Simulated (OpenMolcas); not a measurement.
**Pt⁵⁺ among point charges: CASSCF and CASPT2 levels and susceptibility**

How does a field of 4 point charges split the states of Pt⁵⁺, and what χT follows?

Method: state-averaged CASSCF and CASPT2, spin-orbit coupling by RASSI with atomic mean-field integrals. Code: OpenMolcas 26.06.

## (1) The system

```
Species                           : Pt⁵⁺ (platinum, Z = 78, 73 electrons)
Basis                             : ANO-RCC-VDZP [7s6p4d2f], 59 functions
Scalar Hamiltonian                : DKH2, point nucleus
Inactive shells                   : 1s 2s 2p 3s 3p 3d 4s 4p 4d 4f 5s 5p
Active space                      : 5 electrons in 5 orbitals (5d)
Some configurations of this space : 5d⁵
Orbitals                          : optimised for each spin and parity, averaged over all roots
```

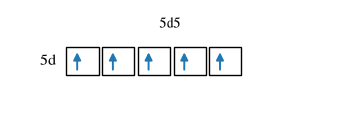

Outer shells as boxes.

The ion sits among 4 point charges of -2.5 e arranged as a tetrahedron (Td), 2.26 Å from the ion.

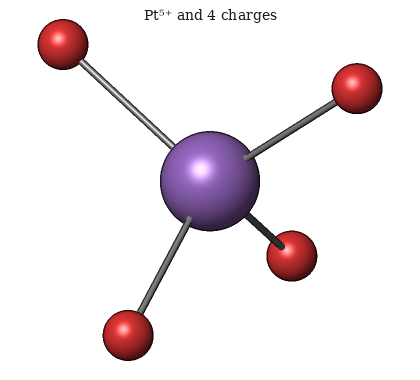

The ion and the point charges (red).

Each step is its own input file, run in one work folder so that later steps find the files of earlier ones. Labels, J, g values, rates, χT and fits are worked out afterwards by a script from the matrices that RASSI stores.

## (2) GATEWAY and SEWARD: basis and integrals

The input, a.inp:

```
&GATEWAY
Coord
1

Pt 0.0 0.0 0.0
Basis=ANO-RCC-VDZP
Group=NoSym
NoMove
AngMom=0.0 0.0 0.0
AMFI
XField
4 Angstrom 0
1.304812 1.304812 1.304812 -2.500000
1.304812 -1.304812 -1.304812 -2.500000
-1.304812 1.304812 -1.304812 -2.500000
-1.304812 -1.304812 1.304812 -2.500000
&SEWARD
```

Started as:

```sh
OMP_NUM_THREADS=1 MOLCAS_MEM=1689 MOLCAS_PROJECT=a pymolcas a.inp > a.log
```

Log:

```text
Basis set label: PT.ANO-RCC...7S6P4D2F.

      Electronic valence basis set:
      ------------------
      Associated Effective Charge  78.000000 au
      Associated Actual Charge     78.000000 au
      Nuclear Model: Point charge

      Shell  nPrim  nBasis  Cartesian Spherical Contaminant
         s      24       7        X
         p      21       6        X
         d      15       4                 X
         f      11       2                 X
                  Relativistic Douglas-Kroll-Hess integrals:
                    - DKH order of Hamiltonian: 2
                    - DKH order of Properties : 0
                  Atomic mean-field integrals
```

## (3) Reference wave functions, sextets, 1 root

The input, a.inp:

```
&RASSCF
FileOrb=start.orb
Symmetry=1
Spin=6
nActEl=5 0 0
Inactive=34
Ras2=5
CIRoot=1 1 1
SDav=1
CIMx=300
Iter=120 100
PrWF=0.3
OrbListing=Nothing
MaxOrb=0
>>> COPY $Project.JobIph JOB001
```

start.orb holds the contracted functions of the basis, ordered by shell, or the orbitals of the step before.

Log:

```text
Wave function specifications:
      -----------------------------

      Number of closed shell electrons          68
      Number of electrons in active shells       5
      Max number of holes in RAS1 space          0
      Max nr of electrons in RAS3 space          0
      Number of inactive orbitals               34
      Number of active orbitals                  5
      Number of secondary orbitals              20
      Spin quantum number                      2.5
      State symmetry                             1
Orbital specifications:
      -----------------------

      Symmetry species                           1
                                                 a
      Frozen orbitals                            0
      Inactive orbitals                         34
      Active orbitals                            5
      RAS1 orbitals                              0
      RAS2 orbitals                              5
      RAS3 orbitals                              0
      Secondary orbitals                        20
      Deleted orbitals                           0
      Number of basis functions                 59
      Number of CSFs                             1
      Number of root(s) required                 1
      Iter CI   SX   CI       RASSCF       Energy    max ROT     max BLB   max BLB  Level Ln srch  Step   QN
          iter iter root      energy       change     param      element    value   shift minimum  type update
 Nr of preliminary CI iterations:   1
      Total energies have been shifted. Add               -18000.00 au
        1   1    7    1  -401.33594734    0.00E+00   2.18E-01*  38  51 1  5.14E-01*  0.00   0.00    SX    NO
        2   1    6    1  -401.99261905   -6.57E-01* -1.59E-02   33  46 1  1.55E-01*  0.00   0.00    SX    NO
        3   1    6    1  -402.01693544   -2.43E-02*  9.85E-03   25  54 1  3.52E-02*  0.00   0.00    SX    NO
        4   1    6    1  -402.01819941   -1.26E-03*  4.01E-03   34  47 1  1.42E-02*  0.00   0.00    SX    NO
        5   1    6    1  -402.01841197   -2.13E-04*  1.27E-03   25  54 1  5.85E-03*  0.00   0.70    QN   YES
        6   1    4    1  -402.01845982   -4.79E-05*  1.57E-05   25  54 1  6.46E-05   0.00   1.01    QN   YES
        7   1    3    1  -402.01845983   -6.29E-09  -1.46E-06   33  46 1  6.01E-06   0.00   1.08    QN   YES
      Convergence after  7 iterations
        8   1    3    1  -402.01845983   -9.46E-11  -1.46E-06   32  36 1 -5.71E-07   0.00   1.08    QN   YES
      Natural orbitals and occupation numbers for root  1
      sym 1:   1.000000   1.000000   1.000000   1.000000   1.000000
::    RASSCF root number  1 Total energy: -18402.01845983
```

## (4) CASSCF: quartets, 24 roots

The input, a.inp:

```
&RASSCF
FileOrb=start.orb
Symmetry=1
Spin=4
nActEl=5 0 0
Inactive=34
Ras2=5
CIRoot=24 24 1
SDav=24
CIMx=300
Iter=120 100
PrWF=0.3
OrbListing=Nothing
MaxOrb=0
>>> COPY $Project.JobIph JOB002
```

Started as:

```sh
OMP_NUM_THREADS=1 MOLCAS_MEM=1689 MOLCAS_PROJECT=a pymolcas a.inp > a.log
```

Log, shortened:

```text
[...]
      Number of active orbitals                  5
[...]
      Spin quantum number                      1.5
[...]
      Active orbitals                            5
[...]
      Number of CSFs                            24
      Number of root(s) required                24
[...]
      Convergence after  7 iterations
[...]
      Natural orbitals and occupation numbers for root  1
      sym 1:   0.953695   0.499010   0.987644   1.504961   1.054691
      Natural orbitals and occupation numbers for root  2
      sym 1:   0.957284   1.508378   1.051100   0.495191   0.988046
      Natural orbitals and occupation numbers for root  3
      sym 1:   0.540070   0.906194   1.464525   0.992448   1.096763
::    RASSCF root number  1 Total energy: -18401.88463167
::    RASSCF root number  2 Total energy: -18401.88463167
::    RASSCF root number  3 Total energy: -18401.88463167
[...]
::    RASSCF root number 21 Total energy: -18401.79154746
::    RASSCF root number 22 Total energy: -18401.79104552
::    RASSCF root number 23 Total energy: -18401.79104552
::    RASSCF root number 24 Total energy: -18401.79104552
```

## (5) CASSCF: doublets, 75 roots

The input, a.inp:

```
&RASSCF
FileOrb=start.orb
Symmetry=1
Spin=2
nActEl=5 0 0
Inactive=34
Ras2=5
CIRoot=75 75 1
SDav=75
CIMx=300
Iter=120 100
PrWF=0.3
OrbListing=Nothing
MaxOrb=0
>>> COPY $Project.JobIph JOB003
```

Started as:

```sh
OMP_NUM_THREADS=1 MOLCAS_MEM=1689 MOLCAS_PROJECT=a pymolcas a.inp > a.log
```

Log, shortened:

```text
[...]
      Number of active orbitals                  5
[...]
      Spin quantum number                      0.5
[...]
      Active orbitals                            5
[...]
      Number of CSFs                            75
      Number of root(s) required                75
[...]
      Convergence after  7 iterations
[...]
      Natural orbitals and occupation numbers for root  1
      sym 1:   0.601016   0.611750   1.404763   0.989047   1.393425
      Natural orbitals and occupation numbers for root  2
      sym 1:   1.406603   0.607691   0.601816   0.991366   1.392523
      Natural orbitals and occupation numbers for root  3
      sym 1:   0.608275   0.975265   1.381185   0.625476   1.409798
::    RASSCF root number  1 Total energy: -18401.82578465
::    RASSCF root number  2 Total energy: -18401.82578465
::    RASSCF root number  3 Total energy: -18401.82578465
[...]
::    RASSCF root number 27 Total energy: -18401.77830889
::    RASSCF root number 28 Total energy: -18401.77830889
::    RASSCF root number 29 Total energy: -18401.77784929
::    RASSCF root number 30 Total energy: -18401.77784929
```

## (6) State interaction with spin-orbit coupling

The input, a.inp:

```
&RASSI
NrOfJobIphs=3 1 24 75
1
1 2 3 4 5 6 7 8 9 10 11 12 13 14 15 16 17 18 19 20 21 22 23 24
1 2 3 4 5 6 7 8 9 10 11 12 13 14 15 16 17 18 19 20 21 22 23 24 25 26 27
28 29 30 31 32 33 34 35 36 37 38 39 40 41 42 43 44 45 46 47 48 49 50 51
52 53 54 55 56 57 58 59 60 61 62 63 64 65 66 67 68 69 70 71 72 73 74 75
IphNames
JOB001
JOB002
JOB003
EJob
SpinOrbit
DIPRint=1.0
SOCoupling=1000.0
Subsets=2
Property=9
'ANGMOM' 1 'ANGMOM' 2 'ANGMOM' 3 'MLTPL  1' 1 'MLTPL  1' 2 'MLTPL  1' 3
'AMFI' 1 'AMFI' 2 'AMFI' 3
SOProperty=3
'ANGMOM' 1 'ANGMOM' 2 'ANGMOM' 3
```

Log:

```text
SPIN-FREE ENERGIES:
  (Shifted by EMIN (a.u.) =     -18402.0184598270)

 SF State       Relative EMIN(au)   Rel lowest level(eV)    D:o, cm**(-1)      L_eff

     1             0.0000000000        0.0000000000              0.0000         0.0
     2             0.1338281524        3.6416495466          29371.8844         3.8
     3             0.1338281524        3.6416495466          29371.8844         3.8
     4             0.1338281524        3.6416495466          29371.8844         3.8
     5             0.1361887371        3.7058843278          29889.9729         4.0
     6             0.1361887371        3.7058843278          29889.9729         4.0
     7             0.1361887371        3.7058843278          29889.9729         4.0
     8             0.1364720475        3.7135935957          29952.1523         4.0
     9             0.1366669771        3.7188979012          29994.9344         4.0
    10             0.1366669771        3.7188979012          29994.9344         4.0
    11             0.1626480016        4.4258775926          35697.1102         1.5
    12             0.1626480016        4.4258775926          35697.1102         1.5
    13             0.1626480016        4.4258775926          35697.1102         1.5
    14             0.1667506035        4.5375150781          36597.5272         2.0
    15             0.1667506035        4.5375150781          36597.5272         2.0
    16             0.1667506035        4.5375150781          36597.5272         2.0
    17             0.1675236754        4.5585514364          36767.1969         2.0
    18             0.1675236754        4.5585514364          36767.1969         2.0
    26             0.1926751803        5.2429587508          42287.3142         5.9
    27             0.1926751803        5.2429587508          42287.3142         5.9
    28             0.1926751803        5.2429587508          42287.3142         5.9
    29             0.1942103436        5.2847326719          42624.2436         5.9
    30             0.1943366177        5.2881687650          42651.9575         5.9
    31             0.1943366177        5.2881687650          42651.9575         5.9
    32             0.1943366177        5.2881687650          42651.9575         5.9
    33             0.1953596613        5.3160071996          42876.4896         5.9
    34             0.1953596613        5.3160071996          42876.4896         5.9
    35             0.1953596613        5.3160071996          42876.4896         5.9
    36             0.1959097285        5.3309752921          42997.2154         6.0
    37             0.1959097285        5.3309752921          42997.2154         6.0
    38             0.1960225556        5.3340454729          43021.9781         6.0
    39             0.2169006497        5.9021673552          47604.1901         2.7
    40             0.2169006497        5.9021673552          47604.1901         2.7
    41             0.2169006497        5.9021673552          47604.1901         2.7
    42             0.2221182292        6.0441449271          48749.3165         2.3
    43             0.2221182292        6.0441449271          48749.3165         2.3
    19             0.2256218736        6.1394839490          49518.2775         3.0
    20             0.2269123620        6.1745999270          49801.5070         3.0
    21             0.2269123620        6.1745999270          49801.5070         3.0
    22             0.2269123620        6.1745999270          49801.5070         3.0
Eigenvalues of complex Hamiltonian:
   -----------------------------------
  (Shifted by EMIN (a.u.) =     -18402.0184598270)

 SO State       Relative EMIN(au)   Rel lowest level(eV)    D:o, cm**(-1)     J-value

     1            -0.0263805772        0.0000000000              0.0000         1.7
     2            -0.0263805772        0.0000000000              0.0000         2.1
     3            -0.0263805772        0.0000000000              0.0000         2.1
     4            -0.0263805772        0.0000000000              0.0000         1.9
     5            -0.0262156767        0.0044871715             36.1915         2.0
     6            -0.0262156767        0.0044871715             36.1915         2.0
     7             0.0701571995        2.6269267311          21187.5930         2.1
     8             0.0701571995        2.6269267313          21187.5930         1.8
     9             0.0701571995        2.6269267313          21187.5930         1.8
    10             0.0701571995        2.6269267311          21187.5930         2.2
    11             0.0766391533        2.8033096793          22610.2174         2.0
    12             0.0766391533        2.8033096793          22610.2174         2.0
    13             0.1040901382        3.5502890329          28635.0122         2.8
    14             0.1040901382        3.5502890329          28635.0122         2.8
    15             0.1047386716        3.5679365233          28777.3488         2.8
    16             0.1047386716        3.5679365234          28777.3488         2.7
    17             0.1047386716        3.5679365234          28777.3488         2.6
    18             0.1047386716        3.5679365233          28777.3488         2.8
    19             0.1061584957        3.6065719062          29088.9642         2.7
    20             0.1061584957        3.6065719062          29088.9642         2.7
    21             0.1089713248        3.6831128866          29706.3088         3.2
    22             0.1089713248        3.6831128868          29706.3088         3.0
    23             0.1089713248        3.6831128868          29706.3088         3.0
    24             0.1089713248        3.6831128866          29706.3088         3.2
    25             0.1112280627        3.7445218516          30201.6055         3.9
    26             0.1112280627        3.7445218516          30201.6055         3.9
    27             0.1114141525        3.7495856141          30242.4475         4.4
    28             0.1114141525        3.7495856141          30242.4475         4.4
    29             0.1114934860        3.7517443882          30259.8592         4.3
    30             0.1114934860        3.7517443882          30259.8592         4.3
    31             0.1114934860        3.7517443881          30259.8592         4.2
    32             0.1114934860        3.7517443881          30259.8592         4.2
    33             0.1150372332        3.8481746623          31037.6218         3.2
    34             0.1150372332        3.8481746623          31037.6218         3.2
    35             0.1150372332        3.8481746623          31037.6218         3.4
    36             0.1150372332        3.8481746623          31037.6218         3.4
    37             0.1166287748        3.8914827151          31386.9248         3.5
    38             0.1166287748        3.8914827151          31386.9248         3.5
    39             0.1166770557        3.8927965050          31397.5213         2.8
    40             0.1166770557        3.8927965050          31397.5213         2.8
    41             0.1177207722        3.9211974781          31626.5905         3.1
Weights of the five most important spin-orbit-free states for each spin-orbit state.

 SO State  Total energy (au)           Spin-free states, spin, and weights
 -------------------------------------------------------------------------------------------------------
    1        -0.026381       1 2.5  0.8283   12 1.5  0.0534   13 1.5  0.0359   11 1.5  0.0355    3 1.5  0.0071
    2        -0.026381       1 2.5  0.8283   13 1.5  0.0459   11 1.5  0.0455   12 1.5  0.0335    4 1.5  0.0067
    3        -0.026381       1 2.5  0.8283   13 1.5  0.0450   11 1.5  0.0407   12 1.5  0.0391    4 1.5  0.0073
    4        -0.026381       1 2.5  0.8283   11 1.5  0.0447   12 1.5  0.0405   13 1.5  0.0396    3 1.5  0.0071
    5        -0.026216       1 2.5  0.8323   13 1.5  0.0420   11 1.5  0.0420   12 1.5  0.0420    3 1.5  0.0054
    6        -0.026216       1 2.5  0.8323   13 1.5  0.0420   12 1.5  0.0420   11 1.5  0.0420    2 1.5  0.0054
    7         0.070157       2 1.5  0.0769    1 2.5  0.0667   41 0.5  0.0595   44 0.5  0.0561    3 1.5  0.0553
    8         0.070157       4 1.5  0.0779   40 0.5  0.0671    1 2.5  0.0667    3 1.5  0.0563   45 0.5  0.0516
    9         0.070157       4 1.5  0.0754    1 2.5  0.0667   40 0.5  0.0644    3 1.5  0.0624   43 0.5  0.0532
   10         0.070157       2 1.5  0.0803    1 2.5  0.0667   41 0.5  0.0606    3 1.5  0.0559   44 0.5  0.0536
   11         0.076639      47 0.5  0.0822    6 1.5  0.0645    5 1.5  0.0645    7 1.5  0.0645    1 2.5  0.0613
   12         0.076639      47 0.5  0.0822    6 1.5  0.0645    5 1.5  0.0645    7 1.5  0.0645    1 2.5  0.0613
```

These steps took 31 s in all on 1 thread of Arm Neoverse V1, shared host.

Spin-free states, with their symmetry labels:

```
state  degeneracy  E (cm-1)  free-ion L (%)
  6A1           1         0         S (100)
  4T1           3     29372          G (91)
  4T2           3     29890         G (100)
  4A1           1     29952         G (100)
   4E           2     29995         G (100)
  4T1           3     35697          P (91)
  4T2           3     36598          D (99)
   4E           2     36767         D (100)
  2T2           3     42287          I (91)
  2A2           1     42624          I (94)
  2T1           3     42652          I (96)
  2T2           3     42876          I (97)
   2E           2     42997          I (99)
  2A1           1     43022         I (100)
  2T2           3     47604          D (65)
   2E           2     48749          D (92)
  4A2           1     49518         F (100)
  4T1           3     49802         F (100)
  4T2           3     49912          F (98)
  2T1           3     49948          F (92)
  2A2           1     50425          F (94)
  2T2           3     50764          F (55)
  2T1           3     52707          H (80)
   2E           2     52808          H (53)
```

With spin-orbit coupling:

```tsv
E (cm-1)	Degeneracy	Label	2S+1	g
0.0	4	Γ8	6	
36.2	2	Γ7	6	3.21 3.21 3.21
21188	4	Γ8	4	
22610	2	Γ7	4	1.65 1.65 1.65
28635	2	Γ6	4	2.19 2.19 2.19
28777	4	Γ8	4	
29089	2	Γ7	4	2.22 2.22 2.22
29706	4	Γ8	4	
30202	2	Γ7	4	3.22 3.22 3.22
30242	2	Γ6	4	4.35 4.35 4.35
30260	4	Γ8	4	
31038	4	Γ8	4	
31387	2	Γ6	4	3.78 3.78 3.78
31398	2	Γ7	4	2.01 2.01 2.01
31627	4	Γ8	4	
32094	4	Γ8	4	
32670	4	Γ8	4	
35124	2	Γ6	4	1.88 1.88 1.88
38276	2	Γ7	4	3.84 3.84 3.84
39313	4	Γ8	4	
39931	2	Γ6	4	3.00 3.00 3.00
41651	4	Γ8	4	
41672	2	Γ7	4	2.09 2.09 2.09
43754	4	Γ8	2
```

The table of states holds 24 of 43 computed; the rest, higher up, is left out. Principal g values are given for doublets only; a zero marks a field direction without first-order Zeeman splitting.

Powder χT (cm³ K/mol): 2.62 at 2 K, 2.80 at 5 K, 3.09 at 10 K, 3.51 at 20 K, 3.90 at 50 K, 4.01 at 100 K, 4.03 at 150 K, 4.04 at 200 K, 4.04 at 250 K, 4.04 at 300 K.

A ligand-field fit to the states below 45000 cm-1 gives 10Dq = -2030 cm-1, B = 973 cm-1 and C = 4042 cm-1 (C/B = 4.15), with a deviation of 18 cm-1.

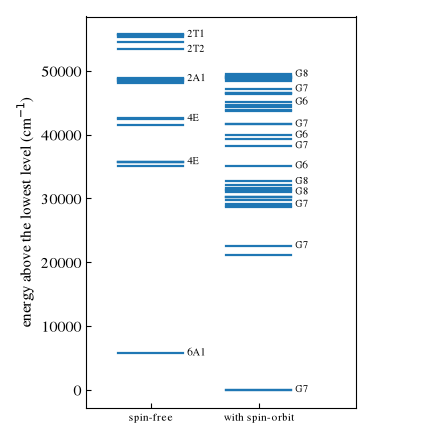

The states in the field without (left) and with (right) spin-orbit coupling.

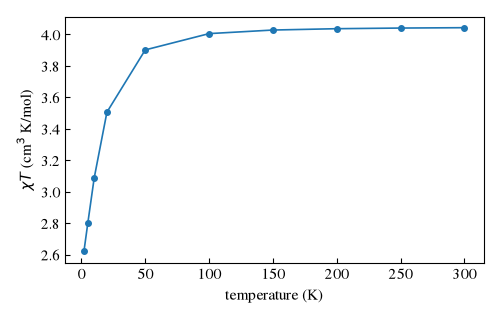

χT against temperature.

Orbitals of the lowest block (energies include the constant potential of the surroundings):

```
shell     space  energy (hartree)  mean occupation  ⟨r²⟩ (bohr²)
   1s  inactive        -2890.3732            2.000      0.000375
   2s  inactive         -513.7830            2.000       0.00612
   2p  inactive         -447.5487            6.000       0.00512
   3s  inactive         -123.2792            2.000        0.0398
   3p  inactive         -103.5311            6.000        0.0407
   3d  inactive          -81.0238           10.000        0.0340
   4s  inactive          -27.9258            2.000         0.195
   4p  inactive          -21.2981            6.000         0.220
   4d  inactive          -12.8687           10.000         0.253
   4f  inactive           -3.5095           14.000         0.316
   5s  inactive           -4.5121            2.000          1.03
   5p  inactive           -2.6142            6.000          1.31
   5d      RAS2                              5.000          2.16
```

[end of part 1 of 2]
